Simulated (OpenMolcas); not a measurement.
**Pr³⁺: multiconfigurational calculation**

- system: Pr³⁺, among 8 point charges of −2 e at 2.44 Å, hexagonal bipyramid (D6h), axial distortion 1.17, whose field is part of the energies.
- method: state-averaged SS-CASPT2, IPEA shift 0.25, imaginary shift 0.1 hartree, closed shells 5s 5p correlated, active space 2 electrons in the shell 4f, basis ANO-RCC-VDZP, DKH2 scalar Hamiltonian, spin-orbit coupling by RASSI with atomic mean-field integrals (OpenMolcas)

## The input
```
&GATEWAY
Coord
1

Pr 0.0 0.0 0.0
Basis=ANO-RCC-VDZP
Group=XYZ
NoMove
AngMom=0.0 0.0 0.0
AMFI
XField
4 Angstrom 0
2.440000 0.000000 0.000000 -2.000000
1.220000 2.113102 0.000000 -2.000000
1.220000 -2.113102 0.000000 -2.000000
0.000000 0.000000 2.854800 -2.000000
&SEWARD
&RASSCF
FileOrb=start.orb
Symmetry=1
Spin=3
nActEl=2 0 0
Inactive=15 12
Ras2=0 7
CIRoot=21 21 1
SDav=21
CIMx=300
Iter=120 100
PrWF=0.3
OrbListing=Nothing
MaxOrb=0
>>> COPY $Project.JobIph JOB001
&RASSCF
FileOrb=start.orb
Symmetry=1
Spin=1
nActEl=2 0 0
Inactive=15 12
Ras2=0 7
CIRoot=28 28 1
SDav=28
CIMx=300
Iter=120 100
PrWF=0.3
OrbListing=Nothing
MaxOrb=0
CIOnly
>>> COPY $Project.JobIph JOB002
&RASSI
NrOfJobIphs=2 21 27
1 2 3 4 5 6 7 8 9 10 11 12 13 14 15 16 17 18 19 20 21
1 2 3 4 5 6 7 8 9 10 11 12 13 14 15 16 17 18 19 20 21 22 23 24 25 26 27
IphNames
JOB001
JOB002
EJob
SpinOrbit
DIPRint=1.0
SOCoupling=1000.0
Subsets=2
Property=9
'ANGMOM' 1 'ANGMOM' 2 'ANGMOM' 3 'MLTPL  1' 1 'MLTPL  1' 2 'MLTPL  1' 3
'AMFI' 1 'AMFI' 2 'AMFI' 3
SOProperty=3
'ANGMOM' 1 'ANGMOM' 2 'ANGMOM' 3
>>> COPY JOB001 $Project.JobIph
&CASPT2
Multistate=21 1 2 3 4 5 6 7 8 9 10 11 12 13 14 15 16 17 18 19 20 21
NoMult
Frozen=14 9
IPEA=0.25
Imaginary=0.1
MaxIter=60
WThr=0.0 0.3 0.05
PrWF=0.5
NoMix
>>> COPY JOB002 $Project.JobIph
&CASPT2
Multistate=27 1 2 3 4 5 6 7 8 9 10 11 12 13 14 15 16 17 18 19 20 21 22
23 24 25 26 27
NoMult
Frozen=14 9
IPEA=0.25
Imaginary=0.1
MaxIter=60
WThr=0.0 0.3 0.05
PrWF=0.5
NoMix
```

The file start.orb holds starting orbitals from an earlier step. A driver script formed the levels outside the program, from RASSI's spin-orbit matrix and the CASPT2 energies (for multi-state variants, the effective Hamiltonian), averaged over the components of each term or state. The log and the time are those of the CASPT2 step.

Launched with:
```bash
OMP_NUM_THREADS=1 MOLCAS_MEM=2252 MOLCAS_PROJECT=a pymolcas a.inp > a.log  # once for each step of the input, in one work folder
```

## Log (extracts)
```
--- CASPT2 ---
Orbital specifications:
      -----------------------

      Symmetry species                           1   2
                                                ag  au
      Frozen orbitals                           14   9
      Inactive orbitals                          1   3
      Active orbitals                            0   7
      Secondary orbitals                        21  13
      Deleted orbitals                           0   0
      Number of basis functions                 36  32
Type of calculation                        SS-CASPT2
      Fock operator                              state-specific
      IPEA shift                                 0.25
      Real shift                                 0.00
      Imaginary shift                            0.10
      The input orbitals will be transformed to quasi-canonical
Reference energy:       -9238.5379670030
      E2 (Non-variational):      -0.2029993824
      Shift correction:          -0.0001948266
      E2 (Variational):          -0.2031942090
      Total energy:           -9238.7411612119
      Residual norm:              0.0000001109
      Reference weight:           0.94168
      Contributions to the CASPT2 correlation energy
      Active & Virtual Only:         -0.0034059616
      One Inactive Excited:          -0.0526583279
      Two Inactive Excited:          -0.1469350928
Reference energy:       -9238.5373654019
      E2 (Non-variational):      -0.2034450127
      Shift correction:          -0.0002061491
      E2 (Variational):          -0.2036511618
      Total energy:           -9238.7410165637
      Residual norm:              0.0000007943
      Reference weight:           0.94136
      Contributions to the CASPT2 correlation energy
      Active & Virtual Only:         -0.0036189355
      One Inactive Excited:          -0.0528619263
      Two Inactive Excited:          -0.1469641509
::    CASPT2 Root  1     Total energy:  -9238.74116121
::    CASPT2 Root  2     Total energy:  -9238.74101656
::    CASPT2 Root  3     Total energy:  -9238.74102459
::    CASPT2 Root  4     Total energy:  -9238.73815703
::    CASPT2 Root  5     Total energy:  -9238.73815492
::    CASPT2 Root  6     Total energy:  -9238.73615029
::    CASPT2 Root  7     Total energy:  -9238.73545851
::    CASPT2 Root  8     Total energy:  -9238.72946485
::    CASPT2 Root  9     Total energy:  -9238.72946728
::    CASPT2 Root 10     Total energy:  -9238.72775618
::    CASPT2 Root 11     Total energy:  -9238.72775755
::    CASPT2 Root 12     Total energy:  -9238.71401462
::    CASPT2 Root 13     Total energy:  -9238.71296784
::    CASPT2 Root 14     Total energy:  -9238.71127417
::    CASPT2 Root 15     Total energy:  -9238.71067844
::    CASPT2 Root 16     Total energy:  -9238.71067687
::    CASPT2 Root 17     Total energy:  -9238.71050354
::    CASPT2 Root 18     Total energy:  -9238.71051266
::    CASPT2 Root 19     Total energy:  -9238.62975068
::    CASPT2 Root 20     Total energy:  -9238.62975262
::    CASPT2 Root 21     Total energy:  -9238.61065891
--- CASPT2 ---
Orbital specifications:
      -----------------------

      Symmetry species                           1   2
                                                ag  au
      Frozen orbitals                           14   9
      Inactive orbitals                          1   3
      Active orbitals                            0   7
      Secondary orbitals                        21  13
      Deleted orbitals                           0   0
      Number of basis functions                 36  32
Type of calculation                        SS-CASPT2
      Fock operator                              state-specific
      IPEA shift                                 0.25
      Real shift                                 0.00
      Imaginary shift                            0.10
      The input orbitals will be transformed to quasi-canonical
Reference energy:       -9238.5046501682
      E2 (Non-variational):      -0.2046695992
      Shift correction:          -0.0003152764
      E2 (Variational):          -0.2049848756
      Total energy:           -9238.7096350439
      Residual norm:              0.0000001894
      Reference weight:           0.93933
      Contributions to the CASPT2 correlation energy
      Active & Virtual Only:         -0.0060840016
      One Inactive Excited:          -0.0515567814
      Two Inactive Excited:          -0.1470288161
Reference energy:       -9238.5036659626
      E2 (Non-variational):      -0.2052462726
      Shift correction:          -0.0000594236
      E2 (Variational):          -0.2053056963
      Total energy:           -9238.7089716588
      Residual norm:              0.0000001331
      Reference weight:           0.93748
      Contributions to the CASPT2 correlation energy
      Active & Virtual Only:         -0.0059316611
      One Inactive Excited:          -0.0522143988
      Two Inactive Excited:          -0.1471002127
::    CASPT2 Root  1     Total energy:  -9238.70963504
::    CASPT2 Root  2     Total energy:  -9238.70897166
::    CASPT2 Root  3     Total energy:  -9238.70897394
::    CASPT2 Root  4     Total energy:  -9238.70477150
::    CASPT2 Root  5     Total energy:  -9238.70481445
::    CASPT2 Root  6     Total energy:  -9238.70313766
::    CASPT2 Root  7     Total energy:  -9238.70579125
::    CASPT2 Root  8     Total energy:  -9238.70591170
::    CASPT2 Root  9     Total energy:  -9238.70184588
::    CASPT2 Root 10     Total energy:  -9238.65626800
::    CASPT2 Root 11     Total energy:  -9238.65621899
::    CASPT2 Root 12     Total energy:  -9238.65168888
::    CASPT2 Root 13     Total energy:  -9238.65165867
::    CASPT2 Root 14     Total energy:  -9238.64561085
::    CASPT2 Root 15     Total energy:  -9238.63577352
::    CASPT2 Root 16     Total energy:  -9238.63476729
::    CASPT2 Root 17     Total energy:  -9238.63469766
::    CASPT2 Root 18     Total energy:  -9238.63488952
::    CASPT2 Root 19     Total energy:  -9238.63486281
::    CASPT2 Root 20     Total energy:  -9238.63345607
::    CASPT2 Root 21     Total energy:  -9238.63299656
::    CASPT2 Root 22     Total energy:  -9238.62883756
::    CASPT2 Root 23     Total energy:  -9238.62882692
::    CASPT2 Root 24     Total energy:  -9238.62005943
::    CASPT2 Root 25     Total energy:  -9238.62004803
::    CASPT2 Root 26     Total energy:  -9238.60337227
::    CASPT2 Root 27     Total energy:  -9238.60364234
```

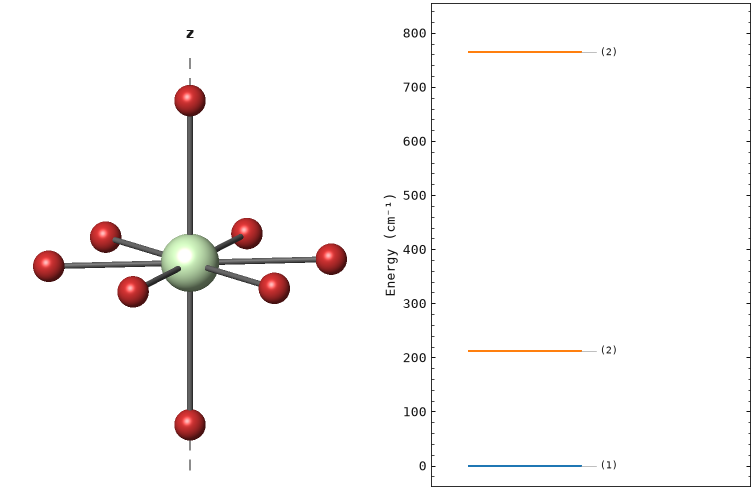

**Figure 1.** Pr³⁺ (4f²) among 8 point charges of −2 e at 2.44 Å, arranged as: hexagonal bipyramid (D6h), axial distortion 1.17, with its levels. Labels give the representation in O, Td, D4 or D3 as the site allows (double group for half-integer spin) where it could be assigned and, in brackets, the degeneracy; spin-free states, where drawn, share the zero of the spin-orbit levels. The ground level is non-degenerate, 98 % from states of spin multiplicity 3 (of the 28 states of multiplicity 1, 27 enter the spin-orbit step), effective J = 3.98, with |mJ| = 0 the largest share (100 %). The next level lies at 212 cm⁻¹.

## Results in brief

| quantity | value |
| --- | --- |
| outcome | converged |
| energy of the lowest spin-free term | −9238.74116 hartree |
| energy of the lowest spin-orbit level | −9238.75319 hartree |
| CASPT2 correlation energy | −0.2032 hartree |
| largest spread among components of a term | 26.4 cm⁻¹ |
| lowest reference weight | 0.928 |
| hardware | 1 thread of Arm Neoverse V2, 24 GiB of memory available, shared host |
| wall time | 8.8 s |

## Notes

Limits: point charges have no covalency.
